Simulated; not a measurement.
## Geometry relaxation, with input and output: Ti2O3 (part 1 of 2)

System: Ti2O3 (R-3c, 10 atoms in the cell).
Method: DFT r2SCAN+U, scalar-relativistic, plane waves, PAW, Ueff = 4 eV on Ti d, spin-polarised.

The structure derives from an entry of the Crystallography Open Database. Figures and captions count atoms from 1; the log counts them from 0 in places.

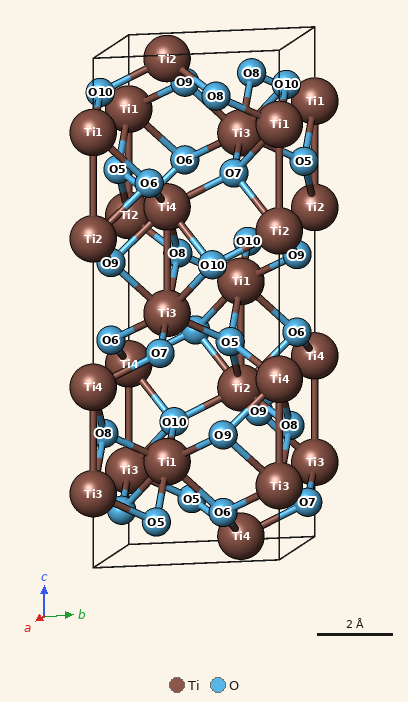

Fig. 1: The starting structure (ball-and-stick view of the cell 3 times as large as that of the calculation, set on its symmetry axes, seen slightly off an axis; atoms are numbered from 1 in the order of the input). An atom can appear more than once, as a periodic image.

**Input**
```yaml
crystal:
  lattice:
    - [2.6447067735, 1.5269221676, 4.5823523294]
    - [-2.6447067735, 1.5269221676, 4.5823523294]
    - [0.0, -3.0538443352, 4.5823523294]
  atoms:
    - { symbol: Ti, position: [0.8543754397, 0.8543754397, 0.8543754397], spin: 0.82 }
    - { symbol: Ti, position: [0.6456245603, 0.6456245603, 0.6456245603], spin: 0.82 }
    - { symbol: Ti, position: [0.1456245603, 0.1456245603, 0.1456245603], spin: 0.82 }
    - { symbol: Ti, position: [0.3543754397, 0.3543754397, 0.3543754397], spin: 0.82 }
    - { symbol: O, position: [0.0513318075, 0.4486681925, 0.75] }
    - { symbol: O, position: [0.75, 0.0513318075, 0.4486681925] }
    - { symbol: O, position: [0.4486681925, 0.75, 0.0513318075] }
    - { symbol: O, position: [0.9486681925, 0.5513318075, 0.25] }
    - { symbol: O, position: [0.25, 0.9486681925, 0.5513318075] }
    - { symbol: O, position: [0.5513318075, 0.25, 0.9486681925] }
basis:
  ecutwfc: 500
kpoints:
  mp_grid: { grid: [6, 6, 6] }
hamiltonian:
  xc: r2scan
  hubbard: { sites: [{ species: Ti, l: d, u_eff: 4.0 }] }
scf:
  occupations: { method: gaussian, width: 0.02 }
output:
  forces: true
  stress: true
  eigenvalues: true
  populations: true
magnetization:
  spin_polarized: true
relax:
  adjacent_minimum: "off"
  f_tol: 0.005
  max_steps: 80
  cell: { stress_tol: 0.05 }
```

Run as:
```bash
dft run input.yaml --threads 2 --pin off --max-ram 5120MiB --backend cpu --events-out ev --progress --plain --runs-dir out
```

**The program's output**
```
Ti: projections on atomic orbitals take those of the free atom [Ne] 3s2 3p6 3d2 4s2, of charge +0.00 (hamiltonian.pseudopotentials.projection_atoms); the dataset's partial waves leave at most 4.1e-7 of an orbital's norm unspanned inside its sphere
O: projections on atomic orbitals take those of the free atom [He] 2s2 2p4, of charge +0.00 (hamiltonian.pseudopotentials.projection_atoms); the dataset's partial waves leave at most 1.9e-8 of an orbital's norm unspanned inside its sphere
Engine: dft, aarch64-unknown-linux-gnu
Pseudopotentials: kind: paw
Pseudopotential: Ti, paw, valence charge 12, recommended cutoff 500 eV (meta_gga), Ti.paw
Pseudopotential: O, paw, valence charge 6, recommended cutoff 500 eV (meta_gga), O.paw
Functional definition: r2SCAN
  parameter k0 = 0.174
  parameter k1 = 0.065
  parameter a1 = 4.9479
  exchange = r2scan_x(k0 = k0, k1 = k1, a1 = a1)
  correlation = r2scan_c
Crystal: 10 atoms, lattice volume = 111.028 Å³
Basis set: ecut = 500 eV, 2795 PW (Γ), exchange–correlation on 180×180×180 points (64 copies of the dense FFT grid, shifted against one another)
Bands: 54, of which v1, the nominal top of the filled ones, is band 42 counted from 1 (41 counted from 0)
Symmetry: 12 space group operations
Space group: R-3c (ITA 167), of the structure as read, at distance tolerance 4.8e-5 Å
Magnetic group: BNS 167.103 (UNI 1333), of the structure as read, at distance tolerance 4.8e-5 Å
k-points: 32 of 216
Non-local potential: Ti, projectors of the file, l = 0: 3, l = 1: 2, l = 2: 3, l = 3: 1
Non-local potential: O, projectors of the file, l = 0: 2, l = 1: 2, l = 2: 1
PAW form: soft (Blöchl's): semilocal exchange-correlation on the pseudo side does not see the compensation charge
PAW frozen core: Ti, regenerated for the run's functional (the file was generated under x = pbe(κ = 0.804, μ = 0.2195149727645171), c = pbe(β = 0.06672455060314922))
PAW frozen core: O, regenerated for the run's functional (the file was generated under x = pbe(κ = 0.804, μ = 0.2195149727645171), c = pbe(β = 0.06672455060314922))
PAW one-centre angular grid: Ti, 590 points (default); XC on 160 Gauss nodes
PAW one-centre angular grid: O, 302 points (default); XC on 160 Gauss nodes
Initial density: superposition of atomic densities (chi_scale 0.1, normalization cell, long waves kept (reshape's long-wave potential 0.00 eV rms))
Starting moments: Σ|m| = 3.28 μB on 4 of 10 sites
Initial wavefunctions: pseudopotential atomic-orbital guess
Functional: x = r2scan, c = r2scan; τ floored in thin density (d = 2e-4 eV/Å³)
SCF iter   1: F=—  HF=-13429.671585 eV  |F-HF|=—  |Δ(HF+E_count)|=         —  Δρ=3.29e-2 (↑2.90e-2 ↓3.29e-2)  dr2=3.35e0  dr2_τ=2.02e-1  dr2_m=2.62e-1  M=4.000 μB ∫|m|=4.436 μB  β_m=1.00  ethr=3.10e-3  ⟨swp⟩=5.7  Hψ=12871  notcnv=0
preconditioner: auto → Kerker (q_TF=auto, 2.604 Å⁻¹)  [metal: Δε(μ)=0.002 eV  Ē_g=11.049 eV  σ=0.020 eV  W_gap=0.07  n_scr=26 (ndim 8)  ℏωp=25.4 eV  f_vac=0.000  D(μ)=8.20/eV (n_scr^D=88)]
spin=Collinear: Kerker preconditioning applied to the charge; magnetization (m = ρ↑ − ρ↓) channel mixes plain (no charge-response kernel on spin).
SCF iter   2: F=—  HF=-13430.552548 eV  |F-HF|=—  |Δ(HF+E_count)|=   8.81e-1  Δρ=2.03e-2 (↑2.01e-2 ↓2.03e-2)  dr2=1.75e0  dr2_τ=2.29e-2  dr2_m=9.91e-3  M=4.000 μB ∫|m|=4.610 μB  β_m=1.00  ethr=3.10e-3  ⟨swp⟩=3.0  Hψ=6078  notcnv=0  defer=348  κ⁻¹=1.0e0(r=1)
SCF iter   3: F=—  HF=-13431.100879 eV  |F-HF|=—  |Δ(HF+E_count)|=   5.48e-1  Δρ=1.25e-2 (↑1.25e-2 ↓1.08e-2)  dr2=4.79e-1  dr2_τ=1.36e-2  dr2_m=4.68e-3  M=4.000 μB ∫|m|=4.737 μB  β_m=1.00  ethr=2.09e-3  ⟨swp⟩=2.0  Hψ=4958  notcnv=0  defer=346  κ⁻¹=1.2e-2(r=2)
SCF iter   4: F=—  HF=-13431.321376 eV  |F-HF|=—  |Δ(HF+E_count)|=   2.20e-1  Δρ=5.30e-3 (↑5.30e-3 ↓4.04e-3)  dr2=8.55e-2  dr2_τ=2.22e-3  dr2_m=3.47e-3  M=4.000 μB ∫|m|=4.746 μB  β_m=0.30  ethr=5.70e-4  ⟨swp⟩=2.6  Hψ=5434  notcnv=0  defer=346  κ⁻¹=1.4e-3(r=3)
SCF iter   5: F=—  HF=-13431.436813 eV  |F-HF|=—  |Δ(HF+E_count)|=   1.15e-1  Δρ=6.42e-3 (↑6.42e-3 ↓2.85e-3)  dr2=5.62e-2  dr2_τ=1.33e-3  dr2_m=8.89e-3  M=4.000 μB ∫|m|=4.804 μB  β_m=1.00  ethr=1.02e-4  ⟨swp⟩=2.0  Hψ=5199  notcnv=0  defer=346  κ⁻¹=1.3e-3(r=4)
SCF iter   6: F=—  HF=-13431.576234 eV  |F-HF|=—  |Δ(HF+E_count)|=   1.39e-1  Δρ=5.48e-3 (↑5.48e-3 ↓1.60e-3)  dr2=3.23e-2  dr2_τ=4.89e-4  dr2_m=5.54e-3  M=4.000 μB ∫|m|=4.844 μB  β_m=1.00  ethr=6.69e-5  ⟨swp⟩=2.5  Hψ=6443  notcnv=0  defer=346  κ⁻¹=1.7e-4(r=5)
SCF iter   7: F=—  HF=-13431.709625 eV  |F-HF|=—  |Δ(HF+E_count)|=   1.33e-1  Δρ=2.46e-3 (↑2.46e-3 ↓1.60e-3)  dr2=3.28e-3  dr2_τ=3.66e-4  dr2_m=3.37e-3  M=4.000 μB ∫|m|=4.854 μB  β_m=1.00  ethr=3.84e-5  ⟨swp⟩=3.2  Hψ=6555  notcnv=0  defer=346  κ⁻¹=2.9e-5(r=6)
SCF iter   8: F=—  HF=-13431.837567 eV  |F-HF|=—  |Δ(HF+E_count)|=   1.28e-1  Δρ=2.13e-3 (↑2.13e-3 ↓1.14e-3)  dr2=2.01e-3  dr2_τ=1.68e-4  dr2_m=2.03e-3  M=4.000 μB ∫|m|=4.868 μB  β_m=1.00  ethr=3.90e-6  ⟨swp⟩=2.5  Hψ=6488  notcnv=0  defer=336  κ⁻¹=1.9e-5(r=7)
SCF iter   9: F=—  HF=-13431.943887 eV  |F-HF|=—  |Δ(HF+E_count)|=   1.06e-1  Δρ=1.23e-3 (↑1.23e-3 ↓1.03e-3)  dr2=1.01e-3  dr2_τ=7.98e-5  dr2_m=9.29e-4  M=4.000 μB ∫|m|=4.876 μB  β_m=1.00  ethr=2.39e-6  ⟨swp⟩=2.5  Hψ=6711  notcnv=0  defer=332  κ⁻¹=1.2e-5(r=8)
SCF iter  10: F=—  HF=-13432.022378 eV  |F-HF|=—  |Δ(HF+E_count)|=   7.85e-2  Δρ=1.20e-3 (↑1.20e-3 ↓2.75e-4)  dr2=4.35e-4  dr2_τ=3.37e-5  dr2_m=5.02e-4  M=4.000 μB ∫|m|=4.888 μB  β_m=1.00  ethr=1.20e-6  ⟨swp⟩=2.4  Hψ=6454  notcnv=0  defer=327  κ⁻¹=3.0e-6(r=8)
SCF iter  11: F=—  HF=-13432.076640 eV  |F-HF|=—  |Δ(HF+E_count)|=   5.43e-2  Δρ=8.73e-4 (↑8.73e-4 ↓1.80e-4)  dr2=2.57e-4  dr2_τ=1.62e-5  dr2_m=2.62e-4  M=4.000 μB ∫|m|=4.897 μB  β_m=1.00  ethr=5.18e-7  ⟨swp⟩=2.3  Hψ=6370  notcnv=0  defer=326  κ⁻¹=6.1e-7(r=8)
SCF iter  12: F=—  HF=-13432.112648 eV  |F-HF|=—  |Δ(HF+E_count)|=   3.60e-2  Δρ=1.09e-3 (↑1.09e-3 ↓2.96e-4)  dr2=6.93e-4  dr2_τ=1.30e-5  dr2_m=1.72e-4  M=4.000 μB ∫|m|=4.904 μB  β_m=1.00  ethr=3.07e-7  ⟨swp⟩=2.1  Hψ=6401  notcnv=0  defer=357
Mixer restart at iter 12: flushing history
spin-set hold released at iteration 12 (site moments contracting): the magnetisation degrees of freedom join the quasi-Newton model from the next iteration; the mixer history was flushed
SCF iter  13: F=—  HF=-13432.136036 eV  |F-HF|=—  |Δ(HF+E_count)|=   2.34e-2  Δρ=1.06e-3 (↑1.06e-3 ↓4.66e-4)  dr2=8.38e-4  dr2_τ=1.24e-5  dr2_m=9.86e-5  M=4.000 μB ∫|m|=4.911 μB  β_m=1.00  ethr=3.07e-7  ⟨swp⟩=2.1  Hψ=6185  notcnv=0  defer=385  κ⁻¹=1.0e0(r=1)
SCF iter  14: F=—  HF=-13432.178018 eV  |F-HF|=—  |Δ(HF+E_count)|=         —  Δρ=8.38e-4 (↑8.38e-4 ↓7.98e-4)  dr2=9.29e-4  dr2_τ=1.45e-5  dr2_m=2.86e-5  M=4.000 μB ∫|m|=4.941 μB  β_m=1.00  ethr=3.07e-7  ⟨swp⟩=3.5  Hψ=7646  notcnv=0  defer=385
Mixer restart at iter 14: flushing history
SCF iter  15: F=—  HF=-13446.130466 eV  |F-HF|=—  |Δ(HF+E_count)|=         —  Δρ=7.65e-2 (↑7.65e-2 ↓1.44e-3)  dr2=1.98e0  dr2_τ=1.15e-1  dr2_m=1.53e0  M=4.000 μB ∫|m|=4.656 μB  β_m=1.00  ethr=3.07e-7  ⟨swp⟩=3.1  Hψ=7218  notcnv=0  defer=350
Mixer restart at iter 15: flushing history
SCF iter  16: F=—  HF=-13434.581123 eV  |F-HF|=—  |Δ(HF+E_count)|=    1.15e1  Δρ=1.14e-2 (↑1.14e-2 ↓5.06e-3)  dr2=1.42e-1  dr2_τ=3.12e-3  dr2_m=3.04e-2  M=4.000 μB ∫|m|=4.391 μB  β_m=1.00  ethr=5.95e-5  ⟨swp⟩=4.4  Hψ=9619  notcnv=0  defer=328
SCF iter  17: F=—  HF=-13434.616832 eV  |F-HF|=—  |Δ(HF+E_count)|=   3.57e-2  Δρ=5.98e-3 (↑5.98e-3 ↓5.03e-3)  dr2=9.40e-2  dr2_τ=1.14e-3  dr2_m=1.48e-3  M=4.000 μB ∫|m|=4.308 μB  β_m=1.00  ethr=5.95e-5  ⟨swp⟩=2.6  Hψ=7000  notcnv=0  defer=294  κ⁻¹=1.0e0(r=1)
SCF iter  18: F=—  HF=-13434.637282 eV  |F-HF|=—  |Δ(HF+E_count)|=   2.04e-2  Δρ=3.50e-3 (↑2.86e-3 ↓3.50e-3)  dr2=3.97e-2  dr2_τ=4.06e-4  dr2_m=2.32e-4  M=4.000 μB ∫|m|=4.235 μB  β_m=1.00  ethr=5.95e-5  ⟨swp⟩=2.2  Hψ=4764  notcnv=0  defer=291  κ⁻¹=1.5e-1(r=2)
SCF iter  19: F=—  HF=-13434.648368 eV  |F-HF|=—  |Δ(HF+E_count)|=   1.11e-2  Δρ=1.08e-3 (↑1.08e-3 ↓9.36e-4)  dr2=4.04e-3  dr2_τ=5.27e-5  dr2_m=1.88e-4  M=4.000 μB ∫|m|=4.180 μB  β_m=1.00  ethr=4.73e-5  ⟨swp⟩=2.4  Hψ=6034  notcnv=0  defer=287  κ⁻¹=5.3e-3(r=3)
SCF iter  20: F=—  HF=-13434.649067 eV  |F-HF|=—  |Δ(HF+E_count)|=   6.99e-4  Δρ=7.46e-4 (↑6.74e-4 ↓7.46e-4)  dr2=1.97e-3  dr2_τ=1.87e-5  dr2_m=5.73e-6  M=4.000 μB ∫|m|=4.190 μB  β_m=1.00  ethr=4.80e-6  ⟨swp⟩=2.1  Hψ=3923  notcnv=0  defer=272  κ⁻¹=2.0e-3(r=4)
SCF iter  21: F=—  HF=-13434.650028 eV  |F-HF|=—  |Δ(HF+E_count)|=   9.62e-4  Δρ=3.34e-4 (↑3.34e-4 ↓2.58e-4)  dr2=3.78e-4  dr2_τ=4.22e-6  dr2_m=1.25e-5  M=4.000 μB ∫|m|=4.195 μB  β_m=1.00  ethr=2.35e-6  ⟨swp⟩=2.2  Hψ=5119  notcnv=0  defer=272  κ⁻¹=8.1e-4(r=5)
SCF iter  22: F=—  HF=-13434.650099 eV  |F-HF|=—  |Δ(HF+E_count)|=   7.05e-5  Δρ=1.50e-4 (↑1.50e-4 ↓1.49e-4)  dr2=7.10e-5  dr2_τ=1.99e-6  dr2_m=3.57e-7  M=4.000 μB ∫|m|=4.196 μB  β_m=1.00  ethr=4.50e-7  ⟨swp⟩=2.1  Hψ=4976  notcnv=0  defer=272  κ⁻¹=1.7e-4(r=6)
SCF iter  23: F=—  HF=-13434.650166 eV  |F-HF|=—  |Δ(HF+E_count)|=   6.68e-5  Δρ=8.38e-5 (↑7.94e-5 ↓8.38e-5)  dr2=2.16e-5  dr2_τ=4.73e-7  dr2_m=2.14e-7  M=4.000 μB ∫|m|=4.196 μB  β_m=1.00  ethr=8.45e-8  ⟨swp⟩=2.3  Hψ=5091  notcnv=0  defer=272  κ⁻¹=6.3e-5(r=7)
SCF iter  24: F=—  HF=-13434.650184 eV  |F-HF|=—  |Δ(HF+E_count)|=   1.85e-5  Δρ=3.29e-5 (↑3.29e-5 ↓3.12e-5)  dr2=3.31e-6  dr2_τ=5.34e-8  dr2_m=6.61e-9  M=4.000 μB ∫|m|=4.197 μB  β_m=1.00  ethr=2.57e-8  ⟨swp⟩=2.0  Hψ=5047  notcnv=0  defer=272  κ⁻¹=1.2e-5(r=8)
SCF iter  25: F=—  HF=-13434.650185 eV  |F-HF|=—  |Δ(HF+E_count)|=         —  Δρ=1.82e-5 (↑1.71e-5 ↓1.82e-5)  dr2=1.39e-6  dr2_τ=1.78e-8  dr2_m=1.40e-8  M=4.000 μB ∫|m|=4.196 μB  β_m=1.00  ethr=3.94e-9  ⟨swp⟩=2.1  Hψ=4969  notcnv=0  defer=272
Mixer restart at iter 25: flushing history
SCF iter  26: F=—  HF=-13430.719724 eV  |F-HF|=—  |Δ(HF+E_count)|=         —  Δρ=2.23e-2 (↑2.23e-2 ↓1.04e-5)  dr2=2.50e-1  dr2_τ=1.07e-2  dr2_m=1.27e-1  M=4.000 μB ∫|m|=4.549 μB  ethr=5.95e-5  ⟨swp⟩=2.5  Hψ=5197  notcnv=0  defer=273
Mixer restart at iter 26: flushing history
SCF iter  27: F=—  HF=-13434.650185 eV  |F-HF|=—  |Δ(HF+E_count)|=         —  Δρ=1.82e-5 (↑1.62e-5 ↓1.82e-5)  dr2=1.22e-6  dr2_τ=1.85e-8  dr2_m=1.30e-8  M=4.000 μB ∫|m|=4.196 μB  β_m=1.00  ethr=1.65e-9  ⟨swp⟩=3.4  Hψ=9354  notcnv=0  defer=271
SCF iter  28: F=—  HF=-13434.650185 eV  |F-HF|=—  |Δ(HF+E_count)|=   2.91e-7  Δρ=1.35e-5 (↑1.29e-5 ↓1.35e-5)  dr2=8.17e-7  dr2_τ=1.07e-8  dr2_m=2.40e-9  M=4.000 μB ∫|m|=4.196 μB  β_m=1.00  ethr=1.45e-9  ⟨swp⟩=1.0  Hψ=4032  notcnv=0  defer=271  κ⁻¹=1.0e0(r=1)
SCF iter  29: F=-13434.650186 eV  HF=-13434.650186 eV  |F-HF|=2.87e-8  |Δ(HF+E_count)|=   4.99e-7  Δρ=4.42e-6 (↑4.17e-6 ↓4.42e-6)  dr2=8.41e-8  dr2_τ=9.22e-10  dr2_m=3.37e-9  M=4.000 μB ∫|m|=4.196 μB  ethr=1.19e-10  ⟨swp⟩=11.5  Hψ=19291  notcnv=0
SCF 1 converged in 29 iterations: F = -13434.650186 eV  dr2 = 8.41e-8
  greatest PAW one-centre occupation: 1.002 electrons in one spin orbital (limit 2), on the Ti atom at site 2 (counted from 0), in its partial waves of l = 1
relax step   1: F+E_penalty+E_count = -13434.65018595 eV  Δ(F+E_penalty+E_count) = +0.000e0 eV  max|allowed force component| = 1.164e-3 eV/Å  Δτ_max = 0.0000 Å  P = -0.024 GPa  Ω = 111.028 Å³  (29 SCF iters, dr2 threshold 1.00e-7 eV, accepted)
Initial density: handed on by an earlier stage of this run
Starting moments: Σ|m| = 3.28 μB on 4 of 10 sites; this step starts from the density that it was given
Initial wavefunctions: pseudopotential atomic-orbital guess (no wavefunctions were taken with the density)
iter 1 solved again at ethr=4.57e-9 eV; its pass at ethr=3.10e-3 eV (dr2=3.84e-6 eV) is discarded
```

Run time: a run of the r2SCAN+U cell relaxation behind this (10 atoms in its input) took 1.9 min on 2 threads of Arm Neoverse V1, with a peak memory of 1.2 GiB. The host was shared, and the program was a development build.
